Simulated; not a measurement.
**The self-interstitial N_i (6-fold void) in GaN (F-43m) at charge −1**

How does the lattice of GaN (F-43m) respond to N_i (6-fold void) at charge −1, and which states lie at the filling edge? The model is a cell of 54 host atoms with 1 N put in.

Method: plane-wave PAW DFT, r2SCAN and HSE06; relaxation and single points of a defect supercell at fixed charge in a uniform background.

### Step 1. Set-up

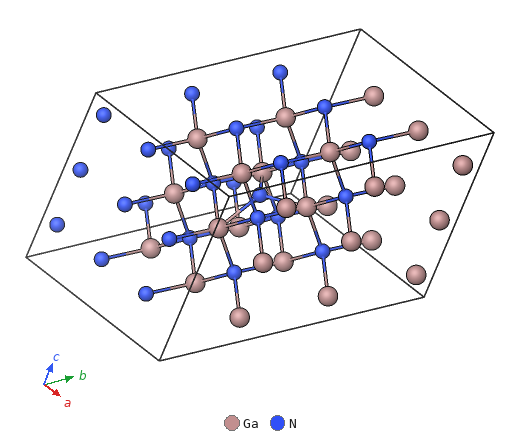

The starting structure, seen slightly off an axis (gallium pink, nitrogen blue). Bonds to atoms that aren't drawn are left out.

The cell holds 55 atoms: 27 Ga and 28 N. Cell: a = 9.542 Å, b = 9.542 Å, c = 9.542 Å, α = 60.0°, β = 60.0°, γ = 60.0°. It derives from GaN (space group F-43m). Nearest the centre at fractional (0.208, 0.875, 0.708): N55 at 0.00 Å, Ga35 at 1.86 Å, N6 at 1.86 Å, Ga5 at 1.86 Å, Ga23 at 1.86 Å, N18 at 1.86 Å, N36 at 1.86 Å, N34 at 2.92 Å. The cell carries charge −1.

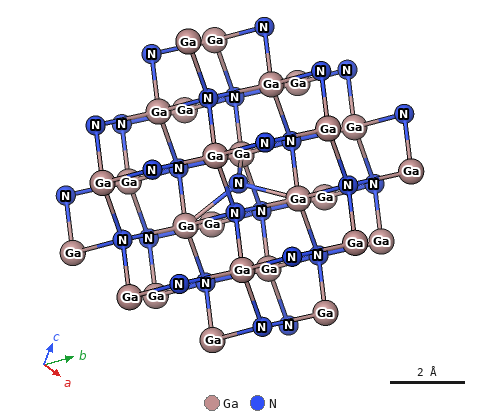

The atoms within 5 Å of the centre.

Structure file:

```xyz
55
Lattice="0.0000 6.7473 6.7473 6.7473 0.0000 6.7473 6.7473 6.7473 0.0000" Properties=species:S:1:pos:R:3 pbc="T T T"
Ga    0.0000    0.0000    0.0000
N     1.1245    1.1245    1.1245
Ga    2.2491    2.2491    0.0000
N     3.3736    3.3736    1.1245
Ga    4.4982    4.4982    0.0000
N     5.6227    5.6227    1.1245
Ga    2.2491    0.0000    2.2491
N     3.3736    1.1245    3.3736
Ga    4.4981    2.2491    2.2491
N     5.6228    3.3736    3.3736
Ga    6.7473    4.4982    2.2491
N     7.8719    5.6227    3.3736
Ga    4.4982    0.0000    4.4982
N     5.6227    1.1245    5.6227
Ga    6.7473    2.2491    4.4982
N     7.8719    3.3736    5.6227
Ga    8.9964    4.4982    4.4982
N    10.1209    5.6227    5.6227
Ga    0.0000    2.2491    2.2491
N     1.1245    3.3736    3.3736
Ga    2.2491    4.4981    2.2491
N     3.3736    5.6228    3.3736
Ga    4.4982    6.7473    2.2491
N     5.6227    7.8719    3.3736
Ga    2.2491    2.2491    4.4981
N     3.3736    3.3736    5.6228
Ga    4.4981    4.4981    4.4981
N     5.6228    5.6228    5.6228
Ga    6.7473    6.7473    4.4981
N     7.8719    7.8719    5.6228
Ga    4.4982    2.2491    6.7473
N     5.6227    3.3736    7.8719
Ga    6.7473    4.4981    6.7473
N     7.8719    5.6228    7.8719
Ga    8.9964    6.7473    6.7473
N    10.1209    7.8719    7.8719
Ga    0.0000    4.4982    4.4982
N     1.1245    5.6227    5.6227
Ga    2.2491    6.7473    4.4982
N     3.3736    7.8719    5.6227
Ga    4.4982    8.9964    4.4982
N     5.6227   10.1209    5.6227
Ga    2.2491    4.4982    6.7473
N     3.3736    5.6227    7.8719
Ga    4.4981    6.7473    6.7473
N     5.6228    7.8719    7.8719
Ga    6.7473    8.9964    6.7473
N     7.8719   10.1209    7.8719
Ga    4.4982    4.4982    8.9964
N     5.6227    5.6227   10.1209
Ga    6.7473    6.7473    8.9964
N     7.8719    7.8719   10.1209
Ga    8.9964    8.9964    8.9964
N    10.1209   10.1209   10.1209
N    10.6832    6.1850    7.3095
```

Screening for the image-charge correction: ε∞ = 6.00, ε0 = 10.56, computed on the host (DFPT, PBEsol).

The cell's shortest repeat is 9.5 Å.

Spin is on, and the cell's moment is fixed at 2 μB.

### Step 2. Geometry, r2SCAN

Random displacements of about 0.05 Å break the site symmetry at the start, so that the relaxation can reach a distorted minimum if there is one. Forces are taken on a 2×2×2 shifted mesh. The cell holds 1 electron more than the neutral one, with a uniform background that keeps it neutral on the whole. The moment is locked at 2 μB to get this spin state; other moments, where tried, are runs of their own.

qm1_M2.relax/input.yaml reads:

```yaml
crystal:
  lattice:
    - [0.0, 2.24909695, 2.24909695]
    - [2.24909695, 0.0, 2.24909695]
    - [2.24909695, 2.24909695, 0.0]
  atoms:
    - { symbol: Ga, position: [0.0, 0.0, 0.0] }
    - { symbol: "N", position: [0.25, 0.25, 0.25] }
  supercell: [3, 3, 3]
  defects:
    - { interstitial: { symbol: "N", position: [0.208333, 0.875, 0.708333] } }
total_charge: -1
basis:
  ecutwfc: 500
  xc_grid: 2
hamiltonian:
  xc: r2scan
  pseudopotentials: { kind: paw, paw: { folder: soft_1 } }
kpoints:
  mp_grid: { grid: [2, 2, 2], shift: [0.5, 0.5, 0.5] }
magnetization:
  spin_polarized: true
  initial_magnetization: 2
  spin_locking: { lock_magnetization: hard }
scf:
  occupations: { method: fixed }
  max_iter: 80
output:
  forces: true
  charged_corrections:
    epsilon: 6.0
    static_epsilon: 10.56
    defect_position: [0.208333, 0.875, 0.708333]
relax:
  f_tol: 0.02
  max_steps: 60
  random_displacement: { amplitude: 0.05, seed: 5466 }
checkpoint:
  write: "../qm1_M2.relax.run"
  compress: false
  write_wavefunctions: true
  write_every: 100000
```

Command:

```sh
dft run input.yaml --threads 32 --pin off --max-ram 84787MiB --backend cuda --events-out ev --progress --plain --runs-dir out --max-vram 78GiB
```

Numbers of over 12 decimals in the logs are rounded to 6 here.

Output:

```text
[... repeated set-up lines and file paths are left out, and long positions are rounded to six places ...]
Warning: This run holds its total moment fixed (magnetization.spin_locking.lock_magnetization: hard) and mixes its density by anderson or broyden (scf.mixing.algorithm, typed or taken by auto). [...]
Engine: dft, aarch64-unknown-linux-gnu
Pseudopotentials: kind: paw
Pseudopotential: Ga, paw, valence charge 13, recommended cutoff 500 eV (meta_gga), soft_1/Ga.paw
Pseudopotential: N, paw, valence charge 5, recommended cutoff 500 eV (meta_gga), soft_1/N.paw
Functional definition: r2SCAN
  parameter k0 = 0.174
  parameter k1 = 0.065
  parameter a1 = 4.9479
  exchange = r2scan_x(k0 = k0, k1 = k1, a1 = a1)
  correlation = r2scan_c
[...]
Crystal: 55 atoms, lattice volume = 614.353 Å³
Basis set: ecut = 500 eV, 15593 PW (Γ), exchange–correlation on 144×144×144 points (8 copies of the dense FFT grid, shifted against one another)
Bands: 302, of which v1, the nominal top of the filled ones, is band 246 counted from 1 (245 counted from 0)
Symmetry: 1 space group operations
k-points: 4 of 8 (time reversal used)
Non-local potential: Ga, projectors of the file, l = 0: 2, l = 1: 2, l = 2: 3, l = 3: 1
Non-local potential: N, projectors of the file, l = 0: 2, l = 1: 2, l = 2: 1
PAW form: soft (Blöchl's): semilocal exchange-correlation on the pseudo side does not see the compensation charge
PAW frozen core: Ga, regenerated for the run's functional (the file was generated under x = pbe(κ = 0.804, μ = 0.219515), c = pbe(β = 0.066725))
PAW frozen core: N, regenerated for the run's functional (the file was generated under x = pbe(κ = 0.804, μ = 0.219515), c = pbe(β = 0.066725))
PAW one-centre angular grid: Ga, 590 points (default); XC on 160 Gauss nodes
PAW one-centre angular grid: N, 302 points (default); XC on 160 Gauss nodes
Initial density: superposition of atomic densities (chi_scale 0.1, normalization cell, long waves kept (reshape's long-wave potential 0.23 eV rms))
Starting moments: Σ|m| = 2 μB on 55 of 55 sites
Initial wavefunctions: pseudopotential atomic-orbital guess
[...]
Functional: x = r2scan, c = r2scan; τ floored in thin density (d = 2e-4 eV/Å³)
SCF iter   1: F=—  HF=-113132.730952 eV  |Δ(HF+E_count)|=         —  Δρ=5.77e-2 (↑5.36e-2 ↓5.77e-2)  dr2=6.40e1  dr2_τ=1.98e0  dr2_m=2.86e-1  M=2.000 μB ∫|m|=2.030 μB  Hψ=6391
preconditioner: auto → Resta (q_TF=auto, 2.629 Å⁻¹)  ε∞=4.5  [insulator: Δε(μ)=0.096 eV  Ē_g=17.689 eV  n_scr=168 (ndim 8)  ℏωp=33.2 eV  f_vac=0.000  ε∞_Penn≈4.5]
spin=Collinear: Resta preconditioning applied to the charge; magnetization (m = ρ↑ − ρ↓) channel mixes plain (no charge-response kernel on spin).
SCF iter   2: F=—  HF=-113123.422740 eV  |Δ(HF+E_count)|=    9.31e0  Δρ=3.68e-2 (↑3.68e-2 ↓3.48e-2)  dr2=2.29e1  dr2_τ=1.26e-1  dr2_m=1.12e-1  M=2.000 μB ∫|m|=2.122 μB  Hψ=4112  κ⁻¹=1.0e0(r=1)
[...]
SCF iter  12: F=-113122.274862 eV  HF=-113122.274854 eV  |Δ(HF+E_count)|=   4.55e-5  Δρ=1.92e-5 (↑1.89e-5 ↓1.92e-5)  dr2=3.36e-6  dr2_τ=3.25e-8  dr2_m=9.72e-9  M=2.000 μB ∫|m|=2.124 μB  Hψ=6384
SCF 1 converged in 12 iterations: F = -113122.274862 eV  dr2 = 3.36e-6
  greatest PAW one-centre occupation: 0.996 electrons in one spin orbital (limit 2), on the Ga atom at site 22 (counted from 0), in its partial waves of l = 2
relax step   1: F+E_penalty+E_count = -113122.27486188 eV  Δ(F+E_penalty+E_count) = +0.000e0 eV  max|allowed force component| = 7.078e0 eV/Å  Δτ_max = 0.0000 Å  (12 SCF iters, dr2 threshold 1.00e-5 eV, accepted)
[... the SCF cycles and remarks between the steps are left out from here to the last step ...]
relax step   2: F+E_penalty+E_count = -113125.73305987 eV  Δ(F+E_penalty+E_count) = -3.458e0 eV  max|allowed force component| = 4.281e0 eV/Å  Δτ_max = 0.1529 Å  (8 SCF iters, dr2 threshold 1.00e-4 eV, accepted)
relax step   3: F+E_penalty+E_count = -113127.27292358 eV  Δ(F+E_penalty+E_count) = -1.540e0 eV  max|allowed force component| = 2.691e-1 eV/Å  Δτ_max = 0.2000 Å  (8 SCF iters, dr2 threshold 1.00e-4 eV, accepted)
relax step   4: F+E_penalty+E_count = -113127.41709015 eV  Δ(F+E_penalty+E_count) = -1.442e-1 eV  max|allowed force component| = 4.424e-1 eV/Å  Δτ_max = 0.2000 Å  (9 SCF iters, dr2 threshold 4.53e-6 eV, accepted)
relax step   5: F+E_penalty+E_count = -113127.61039886 eV  Δ(F+E_penalty+E_count) = -1.933e-1 eV  max|allowed force component| = 5.232e-1 eV/Å  Δτ_max = 0.1960 Å  (9 SCF iters, dr2 threshold 1.22e-5 eV, accepted)
relax step   6: F+E_penalty+E_count = -113127.77347164 eV  Δ(F+E_penalty+E_count) = -1.631e-1 eV  max|allowed force component| = 9.953e-1 eV/Å  Δτ_max = 0.1907 Å  (10 SCF iters, dr2 threshold 1.00e-4 eV, accepted)
relax step   7: F+E_penalty+E_count = -113128.04339638 eV  Δ(F+E_penalty+E_count) = -2.699e-1 eV  max|allowed force component| = 1.497e0 eV/Å  Δτ_max = 0.1700 Å  (8 SCF iters, dr2 threshold 1.00e-4 eV, accepted)
relax step   8: F+E_penalty+E_count = -113128.12984708 eV  Δ(F+E_penalty+E_count) = -8.645e-2 eV  max|allowed force component| = 9.497e-1 eV/Å  Δτ_max = 0.1985 Å  (8 SCF iters, dr2 threshold 1.00e-4 eV, accepted)
relax step   9: F+E_penalty+E_count = -113128.23492455 eV  Δ(F+E_penalty+E_count) = -1.051e-1 eV  max|allowed force component| = 9.105e-1 eV/Å  Δτ_max = 0.1254 Å  (7 SCF iters, dr2 threshold 1.00e-4 eV, accepted)
relax step  10: F+E_penalty+E_count = -113127.92638833 eV  Δ(F+E_penalty+E_count) = +3.085e-1 eV  max|allowed force component| = 8.989e-1 eV/Å  Δτ_max = 0.1268 Å  (7 SCF iters, dr2 threshold 1.00e-4 eV, rejected (line search))
relax step  11: F+E_penalty+E_count = -113128.28120177 eV  Δ(F+E_penalty+E_count) = -4.628e-2 eV  max|allowed force component| = 1.376e-1 eV/Å  Δτ_max = 0.0396 Å  (13 SCF iters, accepted)
relax step  12: F+E_penalty+E_count = -113128.28430053 eV  Δ(F+E_penalty+E_count) = -3.099e-3 eV  max|allowed force component| = 2.604e-2 eV/Å  Δτ_max = 0.0079 Å  (7 SCF iters, dr2 threshold 1.18e-6 eV, accepted)
[...]
relax step  13: F+E_penalty+E_count = -113128.28449395 eV  Δ(F+E_penalty+E_count) = -1.934e-4 eV  max|allowed force component| = 1.253e-2 eV/Å  Δτ_max = 0.0020 Å  (7 SCF iters, accepted)
[...]
SCF iter   2: F=-113128.284494 eV  HF=-113128.284494 eV  |Δ(HF+E_count)|=   9.11e-9  Δρ=5.25e-7 (↑5.25e-7 ↓5.25e-7)  dr2=6.20e-9  dr2_τ=3.53e-11  dr2_m=2.56e-11  M=2.000 μB ∫|m|=2.289 μB  Hψ=4416
SCF 14 converged in 2 iterations: F = -113128.284494 eV  dr2 = 6.20e-9
[...]
NSCF: frozen V_eff on 4 k-points
the band table was solved once a step of the walk had ended and its energy, with any forces and stress, was formed, with the checks that follow a solve (7759 applications of the Hamiltonian). They found nothing against the state; [...]
SCF converged after 2 iterations
Stability not checked: this state was not tested for a lower state beside it, because the mixer in use, unlike msr1, does not test its closes by its own steps (another_mixer; see scf.mixing.algorithm and scf.lower_state_search)
Magnetization: 2.0000 μB (247.0000 up, 245.0000 down)
Absolute magnetization: 2.2934 μB (∫|ρ↑−ρ↓|, with the PAW one-centre terms)
Spin contamination: 0.0154 ħ² per cell (⟨S²⟩ above its minimum at these occupations)
Per-site moments (μB) at R_I (Å): [(0.000199064, 0.771732), (0.00582651, 0.797046), (0.00266724, 0.781509), [... 6 left out ...]
Free energy (F): -113128.284494 eV
Harris-Foulkes:  -113128.284494 eV  (|F-HF|=8.56e-9)
Internal energy: -113128.284494 eV  (E = F + TS)
E sigma→0 (E₀):  -113128.284494 eV
Fermi energy:    10.696659 (↑ 10.387456, ↓ 10.696659) eV
--- Per-component energies (eV) ---
  E_band       = -324.623598
  E_kinetic    = 6651.945229
  E_local      = -38179.190153  (includes V_loc(G=0)·N_el)
  E_nonlocal   = -1388.737351
  E_hartree    = 24249.538414
  E_xc         = -3201.133424
  E_vxc        = -3884.194404  (∫ρ·V_xc dr)
  E_paw        = -57953.200039  (= ΣΔE_a)
  E_vpaw       = -12235.623786  (= ΣTr[D̂ρ^β])
  E_aug_tail   = 0.000602  (compensation charges beyond the density's cutoff)
  E_vtau       = 212.099673  (kinetic-family band-sum trace: ∫τ·v_τ [+ j·A + Jᵃ·Aᵃ] dr)
  E_ewald      = -43289.047194
  E_core_change = -18.460579  (= ΣΔE_core)
  E_smearing   = -0.000000  (= −TS)
  E_closure    = -0.000000  (closes the sum)
  E_deformation_potential = -18.265314  (in the stress; not in F)
  Σ components = -113128.284494   (vs F -113128.284494, Δ=0.00e0)
--- Forces (eV/Å), atoms counted from 1 ---
  atom   1  Ga     0.00182856     0.00128145    -0.00033593
  atom   2  N     -0.00245681    -0.00182662    -0.00009030
  [... 2 atoms left out ...]
  atom   5  Ga     0.00383556     0.00691129    -0.00868696
  atom   6  N     -0.00071434    -0.00167167    -0.00020075
  [... 49 more lines of this table ...]
  max |Σ_I F_I| component: 5.63e-3 eV/Å
--- Charged-cell corrections in eV (Makov–Payne, q = -1.000 e, ε = 10.560) ---
  F (periodic)     = -113128.284494  (uncorrected; the corrections below are reported, never added to it)
  E_corr1          = +0.231646  (monopole, q²α_M/2εL)
  F Makov-Payne    = -113128.052848  (F + E_corr1; no measured alignment; for a localised charge, not one spread in a band: unchecked)
  no potential alignment in this run, which stands beside a crystal: run the host's input off dft write-host-input, and read the two finished runs by dft place-levels (neither reads a slab, a wire or a sheet, whose cell leaves a vacuum)
--- Band table (eV; the first three rows and the last of 8) ---
  k-point 0 ↑: bands = ["-7.7003", "-7.0125", "-6.6726", "-6.5288", "-6.5232", "-6.4627", "-6.4217", "-6.4196", "-6.3682", "-6.3642", [... rest cut ...]
  k-point 1 ↑: bands = ["-7.6511", "-6.9684", "-6.7878", "-6.6735", "-6.5980", "-6.4816", "-6.3761", "-6.3544", "-6.3327", "-6.2817", [... rest cut ...]
--- Relaxed structure (13 steps of the walk, 12 accepted, 0 SCFs on fresh bases) ---
  F+E_penalty+E_count = -113128.28449395 eV   max|allowed force component| = 1.253e-2 eV/Å
  atoms:
    - { symbol: Ga, position: [-0.006560, 0.002782, 0.010137] }
    - { symbol: N, position: [0.082245, 0.083159, 0.089307] }
    [... 2 atoms left out ...]
    - { symbol: Ga, position: [0.001746, 0.003382, 0.673113] }
    - { symbol: N, position: [0.063910, 0.100958, 0.770803] }
  [... 49 more lines of this table ...]
```

The job ended after 20 s (1 × NVIDIA GB200 with 32 threads of Arm Neoverse V2, shared host; peak memory 3.6 GiB).

The steps of the relaxation:

```tsv
step	energy less that of the first step (eV)	largest force component (eV/Å)
1	0.0000	7.0780
2	-3.4582	4.2812
3	-4.9981	0.2691
4	-5.1422	0.4424
5	-5.3355	0.5232
6	-5.4986	0.9953
7	-5.7685	1.4974
8	-5.8550	0.9497
9	-5.9601	0.9105
10	-5.6515	0.8989
11	-6.0063	0.1376
12	-6.0094	0.0260
13	-6.0096	0.0125
```

Relaxation step 10 was tried and not accepted.

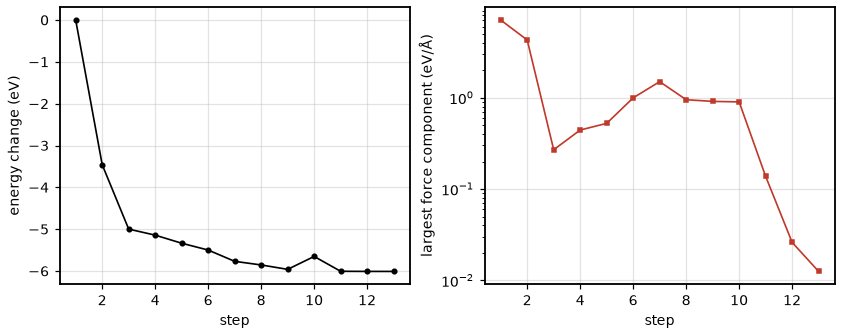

Energy and largest force along the relaxation.

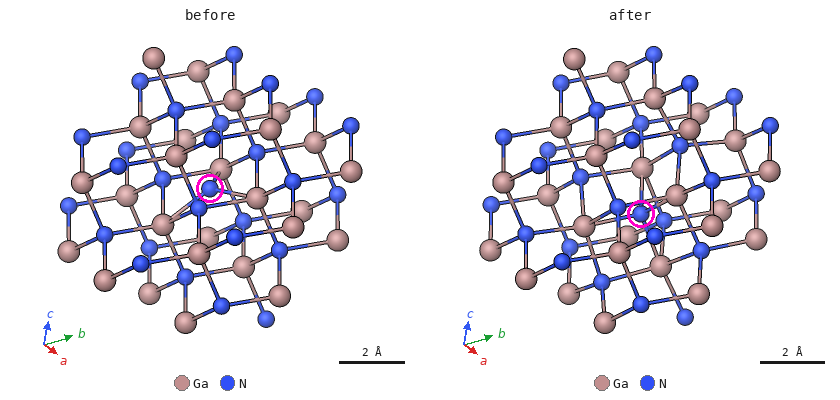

Before and after: the atoms that start within 5 Å of the centre. N55, which moves most, is ringed if it is among them.

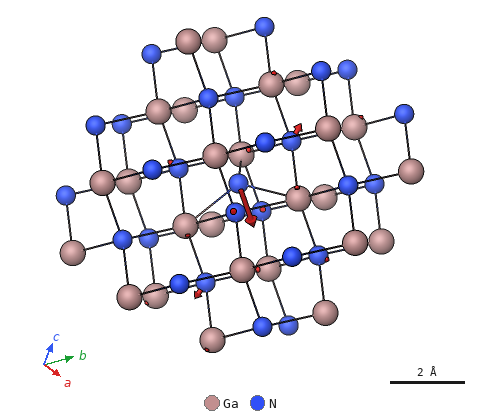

Displacements in the relaxation from the typed sites near the centre, exaggerated, the mean shift taken out; the longest in the cell stands for 0.95 Å.

The atoms that moved most (Å, from the sites as typed, ahead of the random displacement, the mean shift of all atoms taken out):

```tsv
atom	dx	dy	dz	length
N55	-0.553	-0.550	0.551	0.955
N6	0.256	0.009	-0.011	0.257
N34	-0.236	0.011	-0.010	0.237
N36	0.009	0.113	-0.010	0.114
N18	0.011	0.010	-0.113	0.113
N22	0.010	0.011	0.092	0.093
N4	0.012	-0.092	-0.011	0.093
Ga23	0.063	-0.037	-0.056	0.092
```

The largest force component ends at 0.0125 eV/Å, within the tolerance of 0.02 eV/Å. The energy fell by 6.01 eV, counted from the randomly displaced start.

Neighbours of N55 at the end:

```tsv
atom	distance (Å)
Ga35	1.926
Ga23	1.926
Ga21	1.928
Ga5	1.928
N18	2.350
N36	2.350
N4	2.353
N22	2.353
```

(Part 1 of 2 ends here.)

[Logs are printed without paths, hosts, clocks, repeated set-up lines and the standing remarks that a program may print on its own settings, such as how far it seeks lower states.]

[Hosts, paths, dates, database ids (printed as entryN), source tags and the programs' standing remarks are cut or masked in the printed files.]

[A defect's name tells the site on which it was built; relaxed atoms can leave that site.]

[For some hosts the program warned that the k-mesh of the response run may be too coarse for force constants and the static dielectric constant; such warnings are not shown here.]
